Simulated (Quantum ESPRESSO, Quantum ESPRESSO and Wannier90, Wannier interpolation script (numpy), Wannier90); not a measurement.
## Ni: Hall response under strain

How sensitive is the Hall response of Ni to the lattice?

Main program and level: Quantum ESPRESSO and Wannier90; PBE, plane waves, spinors with spin–orbit coupling; Wannier interpolation.

## (1) The structure

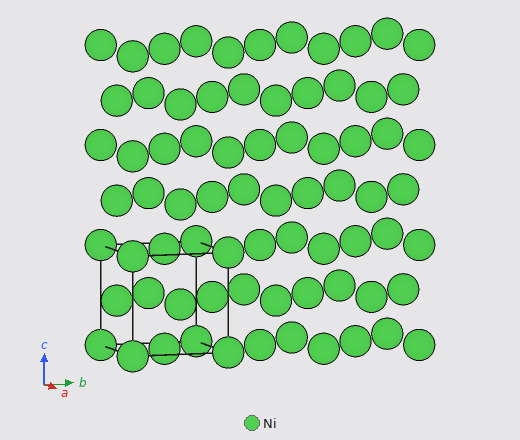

The cell as given, slightly off an axis (nickel green). 1×3×3 cells are drawn. This picture shows the conventional cell, with its axes. Some periodic images of atoms are drawn too.

The cell is taken from the Crystallography Open Database. 

## (2) The state with spin–orbit coupling, Quantum ESPRESSO

Without spin–orbit coupling the anomalous Hall conductivity of a collinear magnet vanishes, so the run uses two-component states. It also sets the energy scale for the windows of the Wannier step. With the coupling on, the direction of the moments lowers the symmetry and decides which components may be finite.

Starting order: parallel moments, majority spin along (0.00, 0.00, 1.00).

File scf.in:

```
&control
  calculation = 'scf', prefix = 'w', outdir = './tmp', pseudo_dir = './pseudo'
/
&system
  ibrav = 0, nat = 1, ntyp = 1
  ecutwfc = 83
  occupations = 'smearing', smearing = 'fd', degauss = 0.003675
  nbnd = 29
  noncolin = .true., lspinorb = .true.
  starting_magnetization(1) = 0.067, angle1(1) = 0.0000, angle2(1) = 0.0000
/
&electrons
  conv_thr = 1e-09, mixing_beta = 0.4, mixing_mode = 'plain', electron_maxstep = 100
/
CELL_PARAMETERS angstrom
 0.00000000 1.76193500 1.76193500
 1.76193500 0.00000000 1.76193500
 1.76193500 1.76193500 0.00000000
ATOMIC_SPECIES
 Ni 1.0 Ni.upf
ATOMIC_POSITIONS crystal
 Ni 0.00000000 0.00000000 0.00000000
K_POINTS automatic
 10 10 10 0 0 0
```

The run is started by

```bash
OMP_NUM_THREADS=1 mpirun -n 8 pw.x -nk 8 -in scf.in > scf.out
```

What it wrote:

```text
[excerpt: banner, timings and solver notes left out]
Program PWSCF v.7.5 starts
     bravais-lattice index     =            0
     lattice parameter (alat)  =       4.7087  a.u.
     unit-cell volume          =      73.8238 (a.u.)^3
     number of atoms/cell      =            1
     number of atomic types    =            1
     number of electrons       =        18.00
     number of Kohn-Sham states=           29
[...]
Called by *egterg:
     Called by h_psi:
                                        0.00s GPU  (     543 calls)
     General routines
     Parallel routines
=------------------------------------------------------------------------------=
   JOB DONE.
=------------------------------------------------------------------------------=
=------------------------------------------------------------------------------=
   JOB DONE.
=------------------------------------------------------------------------------=
[key lines of the parts left out:]
total magnetization       =    -0.00     0.00     0.72 Bohr mag/cell
!    total energy              =    -335.53391388 Ry
the Fermi energy is    18.5048 ev
convergence has been achieved in  10 iterations
```

It took 15 s on 8 MPI ranks of Arm Neoverse V1, shared host.

This step gave:

```yaml
fermi_energy: 18.50 eV
magnetization: 0, 0, 0.72 μB
absolute_magnetization: 0.82 μB
```

The run ends ferromagnetic, in the typed pattern.

## (3) Non-self-consistent run

This interface needs every point of a uniform mesh, without symmetry, and many empty states for the outer window.

File nscf.in:

```
&control
  calculation = 'nscf', prefix = 'w', outdir = './tmp', pseudo_dir = './pseudo', verbosity = 'low'
/
&system
  ibrav = 0, nat = 1, ntyp = 1
  ecutwfc = 83
  occupations = 'smearing', smearing = 'fd', degauss = 0.003675
  nbnd = 46
  noncolin = .true., lspinorb = .true.
  starting_magnetization(1) = 0.067, angle1(1) = 0.0000, angle2(1) = 0.0000
  nosym = .true., noinv = .true.
/
&electrons
  conv_thr = 1e-09, mixing_beta = 0.4, mixing_mode = 'plain', electron_maxstep = 100, diago_full_acc = .true.
/
CELL_PARAMETERS angstrom
 0.00000000 1.76193500 1.76193500
 1.76193500 0.00000000 1.76193500
 1.76193500 1.76193500 0.00000000
ATOMIC_SPECIES
 Ni 1.0 Ni.upf
ATOMIC_POSITIONS crystal
 Ni 0.00000000 0.00000000 0.00000000
K_POINTS crystal
343
 0.0000000000 0.0000000000 0.0000000000 0.00291545
 0.0000000000 0.0000000000 0.1428571429 0.00291545
 0.0000000000 0.0000000000 0.2857142857 0.00291545
 ... (the rest of the uniform mesh)
```

The run is started by

```bash
OMP_NUM_THREADS=1 mpirun -n 8 pw.x -nk 8 -in nscf.in > nscf.out
```

What it wrote:

```text
[excerpt: banner, timings and solver notes left out]
[banner, memory and clock lines left out]
     bravais-lattice index     =            0
     lattice parameter (alat)  =       4.7087  a.u.
     unit-cell volume          =      73.8238 (a.u.)^3
     number of atoms/cell      =            1
     number of atomic types    =            1
     number of electrons       =        18.00
     number of Kohn-Sham states=           46
     kinetic-energy cutoff     =      83.0000  Ry
     charge density cutoff     =     332.0000  Ry
[...]
new r_m :   0.4125 (alat units)  1.9424 (a.u.) for type    1
     The potential is recalculated from file :
     ./tmp/w.save/charge-density
     Starting wfcs are   20 randomized atomic wfcs +   26 random wfcs
     Band Structure Calculation
     End of band structure calculation
     Number of k-points >= 100: set verbosity='high' to print the bands.
     the Fermi energy is    18.5343 ev
     (compare with:    18.5048 eV, computed in scf)
     XML data file, pseudopotentials, collected wavefunctions
                                        0.00s GPU  (    1122 calls)
                                        0.00s GPU  (    1122 calls)
```

Elapsed: 47 s, on 8 MPI ranks; 6.3 min of CPU time.

## (4) Overlaps, projections and spin matrices

Overlaps between neighbouring points give spreads and the position operator; the spin matrices serve the spin current.

File pw2wan.in:

```
&inputpp
  outdir = './tmp', prefix = 'w', seedname = 'w'
  write_mmn = .true., write_amn = .true., write_spn = .true., spn_formatted = .true.
/
```

The run is started by

```bash
OMP_NUM_THREADS=1 mpirun -n 8 pw2wannier90.x -in pw2wan.in > pw2wannier90.out
```

What it wrote:

```text
[excerpt: banner, timings and solver notes left out]
[banner, memory and clock lines left out]
     Reading nscf_save data
     ./tmp/w.save/
     IMPORTANT: XC functional enforced from input :
     Exchange-correlation= PBE
                           (   1   4   3   4   0   0   0)
     Any further DFT definition will be discarded
     Please, verify this is what you really want
     Reading collected, re-writing distributed wavefunctions
      Spin CASE ( non-collinear )
  Wannier mode is: standalone
  -----------------
  *** Reading nnkp
  -----------------
[...]
0.000000    0.000000    0.000000  0  1  1    1.000000
    0.000000    0.000000    0.000000  1  1  1    1.000000
[... cut ...]
  AMN calculated
  ---------------
  *** Compute  M
  ---------------
  Number of local k points =      343
     341     342     343
  MMN calculated
  ------------------
  *** Compute  Spin
  ------------------
  Number of local k points =      343
     341     342     343
  SPIN calculated
  *** Orbital terms are not computed
  *** SHC terms are not computed
  ----------------
  *** Write bands
  ----------------
  *** Plot info is not printed
  *** Parity info is not printed
  ------------
  *** Stop pp
  ------------
     Internal routines:
     Internal routines:
```

Run time: 20 s. Hardware: 8 MPI ranks; 2.7 min of CPU time.

## (5) Wannier90

Wannier90 first disentangles the subspace, then fixes the gauge.

File w.win:

```
num_wann = 18
num_bands = 38
exclude_bands = 1-8
dis_win_max = 59.91
dis_froz_max = 21.5
dis_num_iter = 200
dis_conv_tol = 1e-7
dis_mix_ratio = 0.8
num_iter = 200
conv_tol = 1e-6
conv_window = 4
num_print_cycles = 50
guiding_centres = true
spinors = true
spn_formatted = true
write_u_matrices = true
begin projections
f=0.000000,0.000000,0.000000:s;p;d
end projections
begin unit_cell_cart
ang
 0.00000000 1.76193500 1.76193500
 1.76193500 0.00000000 1.76193500
 1.76193500 1.76193500 0.00000000
end unit_cell_cart
begin atoms_frac
Ni 0.00000000 0.00000000 0.00000000
end atoms_frac
mp_grid = 7 7 7
begin kpoints
 0.0000000000 0.0000000000 0.0000000000
 0.0000000000 0.0000000000 0.1428571429
 0.0000000000 0.0000000000 0.2857142857
 ... (the rest of the uniform mesh)
end kpoints
```

The run is started by

```bash
OMP_NUM_THREADS=1 mpirun -n 8 wannier90.x w > wannier90.out
```

What it wrote:

```text
[excerpt: banners, tables of k-points and intermediate centres left out]
                                    SYSTEM
                                    ------
                              Lattice Vectors (Ang)
                    a_1     0.000000   1.761935   1.761935
                    a_2     1.761935   0.000000   1.761935
                    a_3     1.761935   1.761935   0.000000
                   Unit Cell Volume:      10.93955  (Ang^3)
                        Reciprocal-Space Vectors (Ang^-1)
                    b_1    -1.783035   1.783035   1.783035
[...]
 All done: wannier90 exiting
```

This step gave:

```
gauge-invariant spread : 10.50 Å²
diagonal spread        : 3.52e-5 Å²
off-diagonal spread    : 6.646 Å²
total spread           : 17.15 Å²
```

Interpolated by postw90 (geninterp) along a path through the zone, the model misses the run's bands near the Fermi energy by 13 meV r.m.s. (98 meV at most).

## (6) Interpolation on dense meshes

Now the model is summed over the zone. Several meshes show the convergence; the finer ones use the symmetry of the state to skip equivalent points.

A script takes Wannier90's subspace and gauge as they are, with no iterations of its own, and reads the exact spin matrices. Pairs of states closer than 0.02 eV are damped in the spin and orbital sums (the key broadening serves the optics alone). Meshes are rounded to multiples of the Wannier mesh, and the results are averaged over the point group, which imposes its zeros and equalities. Vectors are given as (σ_yz, σ_zx, σ_xy). The axis is that of the majority spin, which the programs print as a positive magnetization (up less down electrons); the magnetic moment of electrons points against their spin, so papers that count along it give the other sign.

File berry.in:

```
seed = w
model = wannier90
reduce_mesh = true
fermi_energy = 18.50481
temperature = 300
threads = 8
electrons = 10
moments = 0.000 0.000 0.764
meshes = 49 49 49  105 105 105  154 154 154
outer_window = 9.16 59.91
frozen_window = 9.16 21.5
broadening = 0.05
plane = -0.5 -0.5 -0.0  1 0 0  0 1 0
plane_points = 61
node_window = 0.2
node_mesh = 14
```

The run is started by

```bash
python berry.py berry.in
```

What it wrote:

```text
Wannier interpolation of Berry-phase quantities

 bands 38, functions 18, k-points 343 (7 7 7), neighbours 8
 states in the outer window: 22 to 36; frozen: 10 to 12
 subspace: Omega_I = 10.5009 A^2 [...]; least singular value of the projections 2.44e-01; [...]; share on the trial orbitals 0.9724
 total spread 17.1471 A^2
   n      centre (A)                     spread (A^2)
   1    0.0000    0.0000    0.0000     1.3826
   2    0.0000    0.0000    0.0000     1.3942
   3    0.0000    0.0000    0.0000     1.7143
   4    0.0000    0.0000    0.0000     1.7295
   5    0.0000    0.0000    0.0000     1.7143
   6    0.0000    0.0000    0.0000     1.7295
[...]
sums are averaged over 16 operations of the point group (8 with time reversal)
 Fermi level of the model for 10 electrons at 300 K: 18.5208 eV (+16 meV from the typed one)
 model ready after 7 s

 anomalous Hall conductivity at the Fermi level (S/cm)
   mesh            T = 0: yz          zx          xy    |  T: yz          zx          xy       seconds   points summed
   49   49   49          0.0         0.0      2434.0  |         0.0         0.0      2174.6       9.3    117649
  105  105  105          0.0         0.0      2357.6  |         0.0         0.0      2257.6       7.7     98784
  154  154  154          0.0         0.0      2440.1  |         0.0         0.0      2137.7      21.7    286062
 mesh 49 49 49: spin Hall z:xy x:yz y:zx    1261.1    2246.0    2089.1; orbital    1025.2    1173.9    1174.6; Nernst   0.000   0.000   0.915
 mesh 105 105 105: spin Hall z:xy x:yz y:zx    1288.2    2227.2    2072.8; orbital    1041.3    1178.6    1161.6; Nernst   0.000   0.000   1.359
 mesh 154 154 154: spin Hall z:xy x:yz y:zx    1269.2    2227.7    2073.8; orbital    1043.4    1174.9    1150.3; Nernst   0.000   0.000   0.753
 largest part removed by the averaging on the shifted mesh 49 49 49 (noise of model and mesh): ahc 26, shc 29, ohc 54

 at the Fermi level, T = 300 K: states below 10.000, density of states 1.655 /eV a cell
 anomalous Nernst conductivity yz zx xy (A/(m K)):     0.000     0.000     0.753
 plasma energies xx yy zz (eV):    6.693    6.693    6.666
 spin moment of the model (muB):    0.000    0.000    0.671
 orbital moment about the atoms (muB):   0.0000   0.0000   0.0577
 spin Hall conductivity ((hbar/e) S/cm); rows current, columns field
   x         0.0        0.0        0.0
             0.0        0.0     2227.7
             0.0    -2073.8        0.0
   y         0.0        0.0    -2227.7
             0.0        0.0        0.0
          2073.8        0.0        0.0
   z         0.0     1269.2        0.0
         -1269.2        0.0        0.0
             0.0        0.0        0.0
 orbital (atom-centred) Hall conductivity ((hbar/e) S/cm); rows current, columns field
   x         0.0        0.0        0.0
             0.0        0.0     1174.9
             0.0    -1150.3        0.0
   y         0.0        0.0    -1174.9
             0.0        0.0        0.0
          1150.3        0.0        0.0
   z         0.0     1043.4        0.0
         -1043.4        0.0        0.0
             0.0        0.0        0.0
[...]
curvature map on 61 x 61 points: largest |Omega| x y z (A^2)     8503.8     8503.8     2601.4

 touching points of neighbouring bands within 0.2 eV: 39 found (9 s; the search isn't exhaustive)
    k (fractional)              lower band  E-EF (eV)  Chern number
   0.1039   0.1039  -0.2638       11      -0.023 line or unresolved
  -0.1039  -0.1039   0.2638       11      -0.023 line or unresolved
   0.4686   0.4640  -0.0674        8       0.031 line or unresolved
   0.4646   0.4679  -0.0675        8       0.031 line or unresolved
  -0.3555  -0.3555   0.0000       11      -0.065       -1
  -0.3677  -0.3677  -0.2638       11      -0.023 line or unresolved
   0.3555   0.3555   0.0000       11      -0.065       +1
   0.3677   0.3677   0.2638       11      -0.023 line or unresolved
  -0.1039  -0.3677   0.0000       11      -0.023 line or unresolved
  -0.3677  -0.1039   0.0000       11      -0.023 line or unresolved
  -0.0096   0.3774   0.3871       10       0.080       -1
   0.3774  -0.0096   0.3871       10       0.080       -1
   0.1039   0.3677   0.0000       11      -0.023 line or unresolved
   0.3677   0.1039   0.0000       11      -0.023 line or unresolved
   0.3759   0.3759   0.0000       10      -0.028       -1
   0.4617  -0.4716  -0.0099        8       0.031 line or unresolved
  -0.4716   0.4617  -0.0099        8       0.031 line or unresolved
  -0.0617  -0.3522  -0.4139        9      -0.192 line or unresolved
  -0.3522  -0.0617  -0.4139        9      -0.192 line or unresolved
  -0.0486   0.4514   0.5000        8       0.016       -1
   0.4514  -0.0486   0.5000        8       0.016       -1
   0.0486  -0.4514  -0.5000        8       0.016       +1
  -0.4514   0.0486  -0.5000        8       0.016       +1
   0.4641  -0.4685  -0.0044        8       0.031 line or unresolved
  -0.4685   0.4641  -0.0044        8       0.031 line or unresolved
  -0.3759  -0.3759   0.0000       10      -0.028       +1
  -0.3981  -0.0345  -0.3873        9      -0.108       -1
  -0.0345  -0.3981  -0.3873        9      -0.108       -1
  -0.0541   0.3598   0.3057        9      -0.147 line or unresolved
   0.3598  -0.0541   0.3057        9      -0.147 line or unresolved
  -0.4795  -0.4576   0.0630        8       0.032 line or unresolved
  -0.3528   0.0345  -0.3635        9      -0.108       +1
   0.0345  -0.3528  -0.3635        9      -0.108       +1
   0.3528  -0.0107   0.3873        9      -0.108       -1
  -0.0107   0.3528   0.3873        9      -0.108       -1
   0.0107   0.3981   0.3635        9      -0.108       +1
   0.3981   0.0107   0.3635        9      -0.108       +1
  -0.3835  -0.0051  -0.3886        8      -0.068 line or unresolved
  -0.0051  -0.3835  -0.3886        8      -0.068 line or unresolved

 done after 57 s
```

The job ended after 57 s (8 threads; peak memory 0.39 GiB).

The model follows the run's bands within 1.5 eV of the Fermi energy to 13 meV r.m.s. and 98 meV at worst, inside the 50 and 400 meV that were set as limits.

On the meshes from coarse to fine the Hall conductivity along the spin axis at 300 K reads 2175, 2258 and 2138 S/cm. The last step changes it by about 6 %.

On the meshes from coarse to fine the spin Hall component z:xy at 300 K reads 1261, 1288 and 1269 (hbar/e) S/cm. The last step changes it by about 1 %, so at the Fermi energy the sum has settled for this model.

T = 300 K, mesh [154, 154, 154]. Anomalous Hall conductivity, xy against shift of the Fermi energy, zero at the neutral filling:

```csv
shift of the Fermi energy (eV),"anomalous Hall conductivity, xy (S/cm)"
-1.50,-1394
-1.25,-661
-1.00,-1735
-0.75,-2626
-0.50,-439
-0.25,233
0.00,2138
0.25,1053
0.50,283
0.75,153
1.00,98
1.25,68.3
1.50,50.2
```

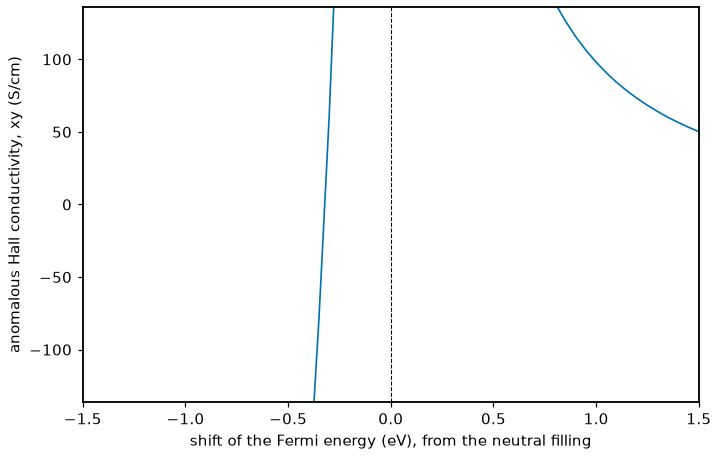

Anomalous Hall conductivity, xy, plotted against shift of the Fermi energy.

T = 300 K, mesh [154, 154, 154]. Spin Hall conductivity, z:xy against shift of the Fermi energy, zero at the neutral filling:

```csv
shift of the Fermi energy (eV),"spin Hall conductivity, z:xy ((hbar/e) S/cm)"
-1.4,-611
-1.2,-227
-1.0,229
-0.8,1248
-0.6,281
-0.4,279
-0.2,523
0.0,1269
0.2,861
0.4,350
0.6,201
0.8,148
1.0,117
1.2,95.1
1.4,79.4
```

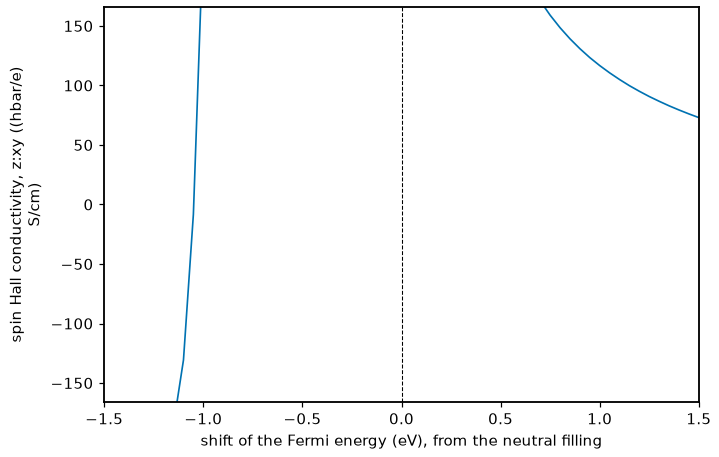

Spin Hall conductivity, z:xy against shift of the Fermi energy.

## (7) Self-consistent run, Quantum ESPRESSO

The cell is changed (volume strain -0.060, counted from the unstrained cell), and the chain is run anew.

Starting order: parallel moments, majority spin along (0.00, 0.00, 1.00).

The cell differs from the one that the last finished run ended in (a 2.492 → 2.441 Å, b 2.492 → 2.441 Å, c 2.492 → 2.441 Å).

scf.in, as its differences from that of step 2:

```diff
@@ -15,5 +15,5 @@
 CELL_PARAMETERS angstrom
- 0.00000000 1.76193500 1.76193500
- 1.76193500 0.00000000 1.76193500
- 1.76193500 1.76193500 0.00000000
+ 0.00000000 1.72596705 1.72596705
+ 1.72596705 0.00000000 1.72596705
+ 1.72596705 1.72596705 0.00000000
 ATOMIC_SPECIES
```

The run is started by

```bash
OMP_NUM_THREADS=1 mpirun -n 8 pw.x -nk 8 -in scf.in > scf.out
```

What it wrote:

```text
[excerpt: banner, timings and solver notes left out]
[banner, memory and clock lines left out]
     bravais-lattice index     =            0
     lattice parameter (alat)  =       4.6126  a.u.
     unit-cell volume          =      69.3943 (a.u.)^3
     number of atoms/cell      =            1
     number of atomic types    =            1
     number of electrons       =        18.00
[...]
xc contribution           =     -42.88009909 Ry
     ewald contribution        =    -227.72458664 Ry
     total magnetization       =     0.00    -0.00     0.72 Bohr mag/cell
     absolute magnetization    =     0.80 Bohr mag/cell
     convergence has been achieved in  12 iterations
     XML data file, charge density, pseudopotentials, collected wavefunctions
                                        0.00s GPU  (     594 calls)
                                        0.00s GPU  (     594 calls)
[key lines of the parts left out:]
!    total energy              =    -335.53178798 Ry
the Fermi energy is    19.9779 ev
```

Wall time 17 s (8 MPI ranks); 2.3 min of CPU time.

Numbers from this step:

```
Fermi energy           : 19.98 eV
magnetization          : 0, 0, 0.72 μB
absolute magnetization : 0.8 μB
```

The run ends ferromagnetic, in the typed pattern.

(Continued in part 2 of 2.)

[Logs and program files are shortened in this print: banners, set-up blocks, solver, clock and traceback lines can be left out without a mark of their own.]

[Logs are printed without paths, hosts, clocks, repeated set-up lines and the standing remarks that a program may print on its own settings, such as how far it seeks lower states.]

[Hosts, paths, dates, database ids (printed as entryN), source tags and the programs' standing remarks are cut or masked in the printed files.]

[Where a cell is said to come from a database of computed structures, the database is the Materials Project.]

[Lattice constants of own cells that a recipe calls measured were typed without a cited source.]
